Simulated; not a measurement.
# Where H_O puts its levels in the gap of ThTi2O6 (C2/m), part 2 of 2

Wanted: the transition levels of a hydrogen on a lattice site in ThTi2O6 (C2/m), from a cell of 36 host atoms with 1 O taken out and 1 H put in.

Place-levels on PBEsol runs: charge-transition levels and formation energies with image-charge correction and potential alignment at the atomic sites.

So far: The structure; Charge states; place-levels, PBEsol.

## 3. place-levels, PBEsol (continued)

Charge transition levels, in eV, zero at the valence-band top of the host:

|  | conduction bottom | valence top |
| --- | --- | --- |
| H_O | 2.97 | 0.00 |

|  | level | energy (eV) |
| --- | --- | --- |
| H_O | (+2/+1) | -0.11 |
| H_O | (+1/−1) | 2.97 |

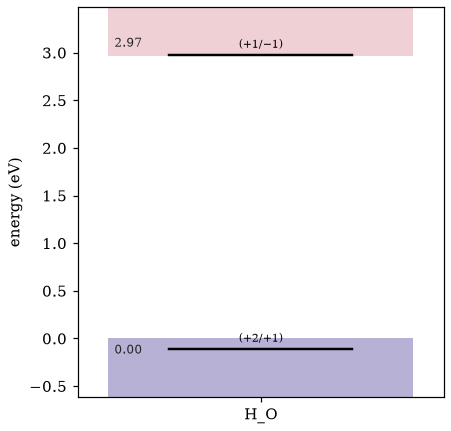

Charge transition levels. Shaded: valence and conduction bands.

## 4. Effect of the sampling

The relaxations' own energies give the levels at their sampling, for comparison.

levels.relax_mesh.yaml reads:

```yaml
host:
  run: host.relax.run
  levels_from: { run: edges.relax.run }
states: [qm1.relax.run, q0_M1.relax.run, qp1.relax.run, qp2_M1.relax.run, qm1_M2.relax.run]
chemical_potentials:
  O:
    energy: -558.282649
    dataset: "<sha256 of the dataset>"
  H:
    energy: -15.609288
    dataset: "<sha256 of the dataset>"
```

On the command line:

```console
$ dft place-levels levels.relax_mesh.yaml -- --threads 4 --pin off --max-ram 7536MiB
```

The program printed:

```text
(+2/+1) 0.092 eV above the valence edge, 2.878 eV under the conduction edge
(+1/0) 2.992 eV above the valence edge, in the conduction band; not on the lower envelope
[...]
formation energy of charge +2: +1.435 eV with the Fermi level at the valence edge
formation energy of charge +1: +1.528 eV with the Fermi level at the valence edge
formation energy of charge 0: +4.519 eV with the Fermi level at the valence edge
formation energy of charge -1: +7.490 eV with the Fermi level at the valence edge
  edges by pbesol of host.levels_from (edges.relax.run), its mesh sampled to repeats of 30.47 Å (the valence edge +0.044 eV and the conduction edge -0.260 eV from those of the host's own run), gap 2.970 eV; the host is sampled to repeats of 7.62 Å
[... the lines on each state left out ...]
```

Elapsed: 0.15 s, on 4 threads of Arm Neoverse V1, shared host.

Levels between neighbouring charges, in eV above the valence top:

|  | gap (eV) | (+2/+1) | (+1/0) | (0/−1) |
| --- | --- | --- | --- | --- |
| the zone centre alone | 2.97 | 0.09 | 2.99 | 2.97 |
| a 2×2×2 shifted mesh | 2.97 | -0.11 | 2.98 | 2.97 |

Going from the zone centre alone to a 2×2×2 shifted mesh moves formation energies against the elements by up to 0.33 eV; band-filling terms, which differ between samplings, are in these energies.

## 5. A changed set-up

In this try the input is made faulty on purpose, to show what that does.

A choice is tested by changing it alone.

levels.try0.yaml reads:

```yaml
host:
  run: host.point.run
  levels_from: { run: edges.point.run }
states: [qm1.point.run, q0_M1.point.run, qp1.point.run, qp2_M1.point.run, qm1_M2.point.run]
geometry_from:
  qm1.point.run: qm1.relax.run
  q0_M1.point.run: q0_M1.relax.run
  qp1.point.run: qp1.relax.run
  qp2_M1.point.run: qp2_M1.relax.run
  qm1_M2.point.run: qm1_M2.relax.run
  host.point.run: host.relax.run
chemical_potentials:
  O:
    energy: -558.282649
    dataset: "<sha256 of the dataset>"
  H:
    energy: -15.609288
    dataset: "<sha256 of the dataset>"
epsilon: 1.0001
static_epsilon: 1.0001
vertical:
  - { from: qm1.point.run, to: qm1.point_neutral.run }
  - { from: qp1.point.run, to: qp1.point_neutral.run }
  - { from: qp2_M1.point.run, to: qp2_M1.point_neutral.run }
  - { from: qm1_M2.point.run, to: qm1_M2.point_neutral.run }
```

On the command line:

```console
$ dft place-levels levels.try0.yaml -- --threads 4 --pin off --max-ram 7536MiB
```

The program printed:

```text
[...]
(+1/0) 1.341 eV above the valence edge, 1.630 eV under the conduction edge
[...]
formation energy of charge +2: +3.479 eV with the Fermi level at the valence edge
formation energy of charge +1: +3.366 eV with the Fermi level at the valence edge
formation energy of charge 0: +4.707 eV with the Fermi level at the valence edge
formation energy of charge -1: +7.677 eV with the Fermi level at the valence edge
vertical -1 to 0: no energy, since no alignment is typed
vertical +1 to 0: no energy, since no alignment is typed
vertical +2 to 0: no energy, since no alignment is typed
vertical -1 to 0: no energy, since no alignment is typed
[...]
[... the lines on each state left out ...]
```

Wall time 0.5 s (4 threads).

The change: no screening of the image charge.

Levels in eV above the valence top; the changed ones are not the defect's:

|  | gap (eV) | (+2/+1) | (+1/0) | (0/−1) |
| --- | --- | --- | --- | --- |
| changed | 2.97 | -0.11 | 1.34 | 2.97 |
| as set up | 2.97 | -0.11 | 2.98 | 2.97 |

The largest shift is 1.64 eV, band-filling terms included.

## 6. What came out

```json
{
 "gap of the host": "2.97 eV (PBEsol)",
 "level (plus 2/plus 1)": "0.11 eV below the valence top (-0.15 eV above the valence top without the band-filling term)",
 "level (plus 1/0)": "2.98 eV above the valence top, past the conduction bottom, not a change between lowest states (3.06 eV above the valence top without the band-filling term)",
 "level (0/minus 1)": "2.97 eV above the valence top, at the conduction bottom, not a change between lowest states (3.16 eV above the valence top without the band-filling term)",
 "lowest of the charges placed, just above the valence top (0.02 eV)": "+1",
 "lowest of the charges placed, just below the conduction bottom (0.02 eV)": "+1",
 "lowest formation energy at mid-gap of the charges run, elemental references": "3.13 eV"
}
```

In words: Of the charges placed (−1, 0, +1 and +2), +1 is the lowest from 0.02 eV above the valence top to 0.02 eV below the conduction bottom, a gap of 2.97 eV. States placed: +2 at 1 μB; +1 at 0 μB; 0 at 1 μB; −1 at 2 μB and 0 μB. Other spin states or structures, where not listed, weren't placed. The program finds carriers beyond a band edge of the host and adds a band-filling term at charge −1 (-0.27 eV), 0 (-0.08 eV) and +2 (-0.04 eV); steps to such a charge show no bound level, and a defect level inside a band would be read the same way. H is taken at its element; compounds, which aren't counted here, bound the chemical potentials and would shift these formation energies. Going from the zone centre alone to a 2×2×2 shifted mesh moves formation energies against the elements by up to 0.33 eV; band-filling terms, which differ between samplings, are in these energies. The program doubts the alignment of potentials for at least one state, a sign that the cell is small. What this leaves open: the images are only 7.6 Å apart; PBEsol makes the gap too small and tends to spread out bound carriers; where a gas molecule sets a chemical potential or the host's formation energy, its binding is uncorrected; spin–orbit coupling, which can matter with heavy atoms, is left out; force components of up to 0.53 eV/Å remain in a run at the final settings.

[Logs are printed without paths, hosts, clocks, repeated set-up lines and the standing remarks that a program may print on its own settings, such as how far it seeks lower states.]

[Hosts, paths, dates, database ids (printed as entryN), source tags and the programs' standing remarks are cut or masked in the printed files.]

[Where a table of states has a column of steps, it counts the stored structures, which are thinned; the runs took as many ionic steps or more.]

[A defect's name tells the site on which it was built; relaxed atoms can leave that site.]

[For some hosts the program warned that the k-mesh of the response run may be too coarse for force constants and the static dielectric constant; such warnings are not shown here.]
